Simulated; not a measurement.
# Bands of ZrO₂ along high-symmetry lines by PBEsol and PBE

ZrO₂ in the tetragonal space group P4₂/nmc; a = 3.596 Å and c = 5.177 Å. The same cell and path were run with PBEsol and PBE. Each set has its zero at its own valence-band top.

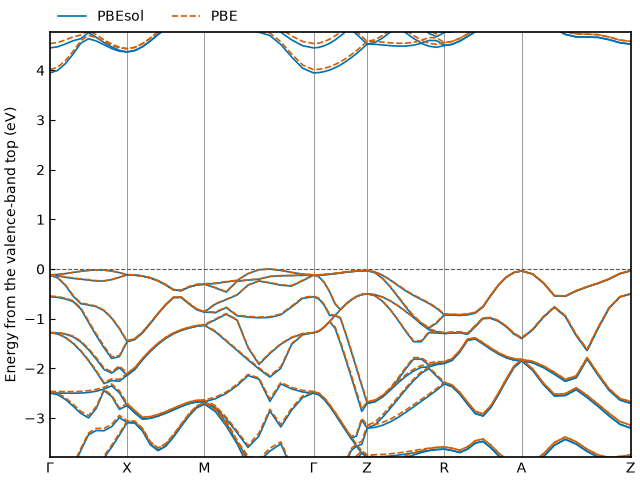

| functional | gap on the path (eV) | smallest vertical gap (eV) | valence top | conduction bottom |
| --- | --- | --- | --- | --- |
| PBEsol | 3.95 | 4.06 | between Γ and M (about 40 % of the way from Γ) | Γ |
| PBE | 4.01 | 4.13 | between Γ and M (about 40 % of the way from Γ) | Γ |

PBE gives the widest gap on this path, 4.01 eV, and PBEsol the narrowest, 3.95 eV: 0.06 eV apart. Both band edges stay at the same points. Pure ZrO₂ takes this form only at high temperature.

Values given without a source come from calculations.

Wall times of the underlying runs (SCF, bands and DOS, ZrO2, 6 atoms, k-mesh 8×8×6, cutoff 420 eV, dense mesh 12×12×8), all on 4 threads of Intel Xeon Platinum 8488C (Sapphire Rapids), shared host:

| level | wall time |
| --- | --- |
| PBE | 12 s |
| PBEsol | 5.4 s |
